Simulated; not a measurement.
# HfN: geometry relaxation (part 1 of 2)

HfN (Fm-3m, 2 atoms in the cell), computed with DFT PBE, scalar-relativistic, plane waves, PAW, PAW set soft_1, no spin polarisation.

The structure derives from an entry of the Crystallography Open Database.

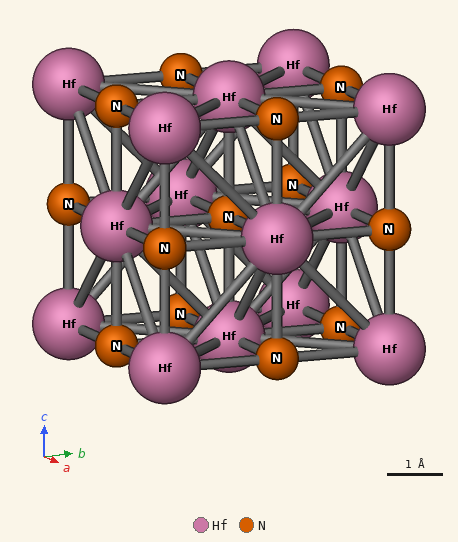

**Figure 1.** The input geometry (ball-and-stick view of the cell 4 times as large as that of the calculation, set on its symmetry axes, seen slightly off an axis). An atom can appear more than once, as a periodic image.

Input file:
```yaml
crystal:
  lattice:
    - [0.0, 2.259, 2.259]
    - [2.259, 0.0, 2.259]
    - [2.259, 2.259, 0.0]
  atoms:
    - { symbol: Hf, position: [0.0, 0.0, 0.0] }
    - { symbol: "N", position: [0.5, 0.5, 0.5] }
basis:
  ecutwfc: 420
kpoints:
  mp_grid: { grid: [16, 16, 16] }
hamiltonian:
  xc: pbe
  pseudopotentials: { kind: paw, paw: { folder: soft_1 } }
scf:
  occupations: { method: gaussian, width: 0.1 }
output:
  forces: true
  stress: true
  eigenvalues: true
relax:
  adjacent_minimum: "off"
  f_tol: 0.005
  max_steps: 80
  cell: { stress_tol: 0.05 }
```

Hardware: 4 threads of Arm Neoverse N1, 98 GiB of memory available, shared host.

Launched with:
```bash
dft run input.yaml --threads 4 --pin off --max-ram 12288MiB --backend cpu --events-out ev --progress --plain --runs-dir out
```

What the program printed:
```
Engine: dft, aarch64-unknown-linux-gnu
Pseudopotentials: kind: paw
Pseudopotential: Hf, paw, valence charge 26, recommended cutoff 420 eV (normal), [file]
Pseudopotential: N, paw, valence charge 5, recommended cutoff 420 eV (normal), [file]
Functional definition: PBE
  parameter kappa = 0.804
  parameter beta = 0.06672455060314922
  exchange = pbe_x(kappa = kappa, mu = beta*pi^2/3)
  correlation = pbe_c(beta = beta)
Crystal: 2 atoms, lattice volume = 23.056 Å³
Basis set: ecut = 420 eV, 459 PW (Γ), exchange–correlation on 48×48×48 points (8 copies of the dense FFT grid, shifted against one another)
Bands: 20, of which v1, the nominal top of the filled ones, is band 16 counted from 1 (15 counted from 0)
Symmetry: 48 space group operations
Space group: Fm-3m (ITA 225), of the structure as read, at distance tolerance 2.8e-5 Å
k-points: 145 of 4096
Non-local potential: Hf, projectors of the file, l = 0: 3, l = 1: 2, l = 2: 2, l = 3: 3
Non-local potential: N, projectors of the file, l = 0: 2, l = 1: 2, l = 2: 1
PAW form: soft (Blöchl's): semilocal exchange-correlation on the pseudo side does not see the compensation charge
PAW one-centre angular grid: Hf, 590 points (default); XC on 64 Gauss nodes
PAW one-centre angular grid: N, 110 points (default); XC on 64 Gauss nodes
Initial density: superposition of atomic densities (chi_scale 0.1, normalization cell, long waves kept (reshape's long-wave potential 0.00 eV rms))
Initial wavefunctions: pseudopotential atomic-orbital guess
Functional: x = pbe(κ = 0.804, μ = 0.2195149727645171), c = pbe(β = 0.06672455060314922)
SCF iter   1: F=—  HF=-16109.578644 eV  |F-HF|=—  |Δ(HF+E_count)|=         —  Δρ=5.01e-2  dr2=3.98e-1  ethr=3.10e-3  ⟨swp⟩=5.0  Hψ=12551  notcnv=0
preconditioner: auto → Kerker (q_TF=auto, 2.866 Å⁻¹)  [metal: Δε(μ)=0.030 eV  Ē_g=19.097 eV  σ=0.100 eV  W_gap=0.16  n_scr=14 (ndim 8)  ℏωp=41.6 eV  f_vac=0.000  D(μ)=0.58/eV (n_scr^D=0)]
SCF iter   2: F=—  HF=-16109.529929 eV  |F-HF|=—  |Δ(HF+E_count)|=   4.87e-2  Δρ=2.95e-2  dr2=9.25e-2  ethr=1.28e-3  ⟨swp⟩=2.3  Hψ=4701  notcnv=0  defer=51
SCF iter   3: F=—  HF=-16109.525625 eV  |F-HF|=—  |Δ(HF+E_count)|=   4.30e-3  Δρ=8.93e-3  dr2=1.26e-2  ethr=2.98e-4  ⟨swp⟩=1.0  Hψ=2868  notcnv=0  defer=51
SCF iter   4: F=—  HF=-16109.524826 eV  |F-HF|=—  |Δ(HF+E_count)|=   7.99e-4  Δρ=1.68e-3  dr2=3.88e-4  ethr=4.06e-5  ⟨swp⟩=2.5  Hψ=4489  notcnv=0  defer=51
SCF iter   5: F=—  HF=-16109.524834 eV  |F-HF|=—  |Δ(HF+E_count)|=   8.18e-6  Δρ=1.10e-3  dr2=1.73e-4  ethr=1.25e-6  ⟨swp⟩=2.5  Hψ=5338  notcnv=0  defer=51
SCF iter   6: F=—  HF=-16109.524763 eV  |F-HF|=—  |Δ(HF+E_count)|=   7.13e-5  Δρ=4.25e-4  dr2=2.51e-5  ethr=5.58e-7  ⟨swp⟩=2.3  Hψ=4805  notcnv=0  defer=51
SCF iter   7: F=—  HF=-16109.524763 eV  |F-HF|=—  |Δ(HF+E_count)|=   6.80e-7  Δρ=1.03e-4  dr2=1.61e-6  ethr=8.10e-8  ⟨swp⟩=2.9  Hψ=5509  notcnv=0  defer=51
SCF iter   8: F=-16109.524763 eV  HF=-16109.524763 eV  |F-HF|=4.11e-8  |Δ(HF+E_count)|=   1.86e-7  Δρ=2.19e-5  dr2=7.87e-8  ethr=3.23e-10  ⟨swp⟩=7.1  Hψ=17276  notcnv=0
SCF 1 converged in 8 iterations: F = -16109.524763 eV  dr2 = 7.87e-8
  greatest PAW one-centre occupation: 0.998 electrons in one spin orbital (limit 2), on the Hf atom at site 0 (counted from 0), in its partial waves of l = 0
relax step   1: F+E_penalty+E_count = -16109.52476307 eV  Δ(F+E_penalty+E_count) = +0.000e0 eV  max|allowed force component| = 1.190e-29 eV/Å  Δτ_max = 0.0000 Å  P = +5.439 GPa  Ω = 23.056 Å³  (8 SCF iters, dr2 threshold 1.00e-7 eV, accepted)
Crystal: 2 atoms, lattice volume = 23.746 Å³
Initial density: handed on by an earlier stage of this run
Initial wavefunctions: those handed on with the density
iter 1 solved again at ethr=1.26e-5 eV; its pass at ethr=3.10e-3 eV (dr2=3.91e-3 eV) is discarded
SCF iter   1: F=—  HF=-16109.529897 eV  |F-HF|=—  |Δ(HF+E_count)|=         —  Δρ=3.98e-3  dr2=3.77e-3  ethr=1.26e-5  ⟨swp⟩=1.4  Hψ=15572  notcnv=0
preconditioner: auto → Kerker (q_TF=auto, 2.852 Å⁻¹)  [metal: Δε(μ)=0.005 eV  Ē_g=18.930 eV  σ=0.100 eV  W_gap=0.03  n_scr=14 (ndim 8)  ℏωp=41.0 eV  f_vac=0.000  D(μ)=0.62/eV (n_scr^D=0)]
SCF iter   2: F=—  HF=-16109.529030 eV  |F-HF|=—  |Δ(HF+E_count)|=   8.67e-4  Δρ=9.87e-4  dr2=2.26e-4  ethr=1.22e-5  ⟨swp⟩=2.0  Hψ=3828  notcnv=0
SCF iter   3: F=—  HF=-16109.528998 eV  |F-HF|=—  |Δ(HF+E_count)|=   3.16e-5  Δρ=5.32e-4  dr2=5.91e-5  ethr=7.29e-7  ⟨swp⟩=2.0  Hψ=4265  notcnv=0
SCF iter   4: F=—  HF=-16109.528991 eV  |F-HF|=—  |Δ(HF+E_count)|=   7.09e-6  Δρ=3.37e-4  dr2=2.81e-5  ethr=1.91e-7  ⟨swp⟩=2.0  Hψ=4660  notcnv=0
SCF iter   5: F=—  HF=-16109.528980 eV  |F-HF|=—  |Δ(HF+E_count)|=   1.11e-5  Δρ=7.16e-5  dr2=9.11e-7  ethr=9.07e-8  ⟨swp⟩=2.1  Hψ=4516  notcnv=0
SCF iter   6: F=—  HF=-16109.528982 eV  |F-HF|=—  |Δ(HF+E_count)|=   1.55e-6  Δρ=3.71e-5  dr2=2.16e-7  ethr=6.45e-10  ⟨swp⟩=6.8  Hψ=15926  notcnv=0
SCF iter   7: F=-16109.528982 eV  HF=-16109.528982 eV  |F-HF|=3.05e-8  |Δ(HF+E_count)|=   1.42e-8  Δρ=1.03e-5  dr2=1.63e-8  ethr=6.45e-10  ⟨swp⟩=4.1  Hψ=10117  notcnv=0
SCF 2 converged in 7 iterations: F = -16109.528982 eV  dr2 = 1.63e-8
relax step   2: F+E_penalty+E_count = -16109.52898178 eV  Δ(F+E_penalty+E_count) = -4.219e-3 eV  max|allowed force component| = 5.522e-30 eV/Å  Δτ_max = 0.0000 Å  P = -2.592 GPa  Ω = 23.746 Å³  energy of the carried Pulay correction = -1.478e-3 eV  (7 SCF iters, dr2 threshold 2.00e-7 eV, accepted)
Crystal: 2 atoms, lattice volume = 23.519 Å³
iter 1 solved again at ethr=1.27e-6 eV; its pass at ethr=3.10e-3 eV (dr2=3.93e-4 eV) is discarded
SCF iter   1: F=—  HF=-16109.531465 eV  |F-HF|=—  |Δ(HF+E_count)|=         —  Δρ=1.26e-3  dr2=3.71e-4  ethr=1.27e-6  ⟨swp⟩=2.0  Hψ=14779  notcnv=0
preconditioner: auto → Kerker (q_TF=auto, 2.857 Å⁻¹)  [metal: Δε(μ)=0.002 eV  Ē_g=18.953 eV  σ=0.100 eV  W_gap=0.01  n_scr=14 (ndim 8)  ℏωp=41.2 eV  f_vac=0.000  D(μ)=0.61/eV (n_scr^D=0)]
SCF iter   2: F=—  HF=-16109.531382 eV  |F-HF|=—  |Δ(HF+E_count)|=   8.23e-5  Δρ=3.20e-4  dr2=2.28e-5  ethr=1.20e-6  ⟨swp⟩=2.0  Hψ=3804  notcnv=0
SCF iter   3: F=—  HF=-16109.531374 eV  |F-HF|=—  |Δ(HF+E_count)|=   8.53e-6  Δρ=1.68e-4  dr2=5.95e-6  ethr=7.36e-8  ⟨swp⟩=2.0  Hψ=4378  notcnv=0
SCF iter   4: F=—  HF=-16109.531374 eV  |F-HF|=—  |Δ(HF+E_count)|=   3.26e-8  Δρ=9.53e-5  dr2=2.11e-6  ethr=1.92e-8  ⟨swp⟩=2.0  Hψ=4647  notcnv=0
SCF iter   5: F=-16109.531372 eV  HF=-16109.531372 eV  |F-HF|=8.05e-8  |Δ(HF+E_count)|=   1.40e-6  Δρ=1.93e-5  dr2=6.12e-8  ethr=6.45e-10  ⟨swp⟩=4.0  Hψ=14127  notcnv=0
SCF 3 converged in 5 iterations: F = -16109.531372 eV  dr2 = 6.12e-8
relax step   3: F+E_penalty+E_count = -16109.53137237 eV  Δ(F+E_penalty+E_count) = -2.391e-3 eV  max|allowed force component| = 6.442e-30 eV/Å  Δτ_max = 0.0000 Å  P = -0.082 GPa  Ω = 23.519 Å³  energy of the carried Pulay correction = -9.963e-4 eV  (5 SCF iters, dr2 threshold 2.00e-7 eV, accepted)
Crystal: 2 atoms, lattice volume = 23.511 Å³
iter 1 solved again at ethr=1.80e-9 eV; its pass at ethr=3.10e-3 eV (dr2=5.58e-7 eV) is discarded
SCF iter   1: F=—  HF=-16109.531392 eV  |F-HF|=—  |Δ(HF+E_count)|=         —  Δρ=4.71e-5  dr2=5.36e-7  ethr=1.80e-9  ⟨swp⟩=2.0  Hψ=14516  notcnv=0
preconditioner: auto → Kerker (q_TF=auto, 2.857 Å⁻¹)  [metal: Δε(μ)=0.000 eV  Ē_g=18.960 eV  σ=0.100 eV  W_gap=0.00  n_scr=14 (ndim 8)  ℏωp=41.2 eV  f_vac=0.000  D(μ)=0.61/eV (n_scr^D=0)]
SCF iter   2: F=—  HF=-16109.531389 eV  |F-HF|=—  |Δ(HF+E_count)|=   2.78e-6  Δρ=1.82e-5  dr2=7.99e-8  ethr=1.73e-9  ⟨swp⟩=2.0  Hψ=3494  notcnv=0
SCF iter   3: F=—  HF=-16109.531389 eV  |F-HF|=—  |Δ(HF+E_count)|=   3.18e-8  Δρ=1.16e-5  dr2=2.09e-8  ethr=5.39e-11  ⟨swp⟩=5.0  Hψ=11576  notcnv=0
SCF iter   4: F=-16109.531389 eV  HF=-16109.531389 eV  |F-HF|=9.63e-9  |Δ(HF+E_count)|=   8.06e-9  Δρ=2.48e-6  dr2=1.26e-9  ethr=5.39e-11  ⟨swp⟩=4.8  Hψ=10441  notcnv=0
SCF 4 converged in 4 iterations: F = -16109.531389 eV  dr2 = 1.26e-9
relax step   4: F+E_penalty+E_count = -16109.53138948 eV  Δ(F+E_penalty+E_count) = -1.712e-5 eV  max|allowed force component| = 6.837e-30 eV/Å  Δτ_max = 0.0000 Å  P = +0.000 GPa  Ω = 23.511 Å³  energy of the carried Pulay correction = -9.810e-4 eV  (4 SCF iters, dr2 threshold 1.67e-8 eV, accepted)
Initial wavefunctions: pseudopotential atomic-orbital guess (no wavefunctions were taken with the density)
iter 1 solved again at ethr=6.77e-9 eV; its pass at ethr=3.10e-3 eV (dr2=2.10e-6 eV) is discarded
SCF iter   1: F=—  HF=-16109.532451 eV  |F-HF|=—  |Δ(HF+E_count)|=         —  Δρ=1.83e-4  dr2=3.72e-7  ethr=6.77e-9  ⟨swp⟩=5.4  Hψ=25493  notcnv=1
preconditioner: auto → Kerker (q_TF=auto, 2.857 Å⁻¹)  [metal: Δε(μ)=0.007 eV  Ē_g=18.959 eV  σ=0.100 eV  W_gap=0.04  n_scr=14 (ndim 8)  ℏωp=41.2 eV  f_vac=0.000  D(μ)=0.61/eV (n_scr^D=0)]
SCF iter   2: F=—  HF=-16109.532462 eV  |F-HF|=—  |Δ(HF+E_count)|=   1.16e-5  Δρ=9.58e-5  dr2=1.85e-7  ethr=1.20e-9  ⟨swp⟩=2.3  Hψ=5307  notcnv=0
SCF iter   3: F=—  HF=-16109.532466 eV  |F-HF|=—  |Δ(HF+E_count)|=   3.94e-6  Δρ=4.65e-5  dr2=3.89e-8  ethr=5.96e-10  ⟨swp⟩=2.0  Hψ=4265  notcnv=0
SCF iter   4: F=—  HF=-16109.532467 eV  |F-HF|=—  |Δ(HF+E_count)|=   1.17e-6  Δρ=3.52e-6  dr2=1.00e-9  ethr=1.26e-10  ⟨swp⟩=2.1  Hψ=4684  notcnv=0
SCF iter   5: F=—  HF=-16109.532467 eV  |F-HF|=—  |Δ(HF+E_count)|=   4.91e-9  Δρ=1.29e-6  dr2=1.07e-10  ethr=3.23e-12  ⟨swp⟩=2.3  Hψ=5323  notcnv=0
SCF iter   6: F=—  HF=-16109.532467 eV  |F-HF|=—  |Δ(HF+E_count)|=  9.79e-10  Δρ=4.43e-7  dr2=8.40e-12  ethr=1.00e-12  ⟨swp⟩=8.5  Hψ=18447  notcnv=0
SCF iter   7: F=-16109.532467 eV  HF=-16109.532467 eV  |F-HF|=5.46e-12  |Δ(HF+E_count)|=  5.46e-11  Δρ=6.03e-8  dr2=4.76e-13  ethr=1.00e-12  ⟨swp⟩=6.3  Hψ=14042  notcnv=0
SCF 5 converged in 7 iterations: F = -16109.532467 eV  dr2 = 4.76e-13
relax step   5: F+E_penalty+E_count = -16109.53246749 eV  Δ(F+E_penalty+E_count) = -1.078e-3 eV  max|allowed force component| = 6.968e-30 eV/Å  Δτ_max = 0.0000 Å  P = +0.062 GPa  Ω = 23.511 Å³  stress off target by 6.24e-2 GPa  SCF on the basis re-selected at this cell (its energy is not comparable with the rows above)  (7 SCF iters)
basis re-selected at this cell: Δ(F+E_penalty+E_count) = -1.078e-3 eV, ΔP = +0.062 GPa vs the last step (what re-selecting the basis moved, of the pressure what is left beyond the Pulay correction that the steps carried, after the strain that the cell walked since its last selection, with what the two solves' SCF thresholds leave and, on support functions, any second-order correction that the steps lacked; it is no measure of the basis error at this ecutwfc). This SCF's stress stands 6.24e-2 GPa from its target on what of the cell is left free (relax.cell.stress_tol is 5.00e-2 GPa) and its largest allowed force component is 6.97e-30 eV/Å (relax.f_tol is 5.00e-3 eV/Å): not within both, so this SCF does not close the relaxation
Crystal: 2 atoms, lattice volume = 23.517 Å³
iter 1 solved again at ethr=7.40e-10 eV; its pass at ethr=3.10e-3 eV (dr2=2.29e-7 eV) is discarded
SCF iter   1: F=—  HF=-16109.532460 eV  |F-HF|=—  |Δ(HF+E_count)|=         —  Δρ=3.04e-5  dr2=2.16e-7  ethr=7.40e-10  ⟨swp⟩=2.0  Hψ=14553  notcnv=0
preconditioner: auto → Kerker (q_TF=auto, 2.857 Å⁻¹)  [metal: Δε(μ)=0.007 eV  Ē_g=18.958 eV  σ=0.100 eV  W_gap=0.04  n_scr=14 (ndim 8)  ℏωp=41.2 eV  f_vac=0.000  D(μ)=0.61/eV (n_scr^D=0)]
SCF iter   2: F=—  HF=-16109.532457 eV  |F-HF|=—  |Δ(HF+E_count)|=   2.85e-6  Δρ=7.86e-6  dr2=1.39e-8  ethr=6.97e-10  ⟨swp⟩=2.0  Hψ=3846  notcnv=0
SCF iter   3: F=-16109.532457 eV  HF=-16109.532457 eV  |F-HF|=1.07e-9  |Δ(HF+E_count)|=   1.16e-9  Δρ=4.06e-6  dr2=3.52e-9  ethr=3.14e-11  ⟨swp⟩=5.5  Hψ=12518  notcnv=0
SCF 6 converged in 3 iterations: F = -16109.532457 eV  dr2 = 3.52e-9
```
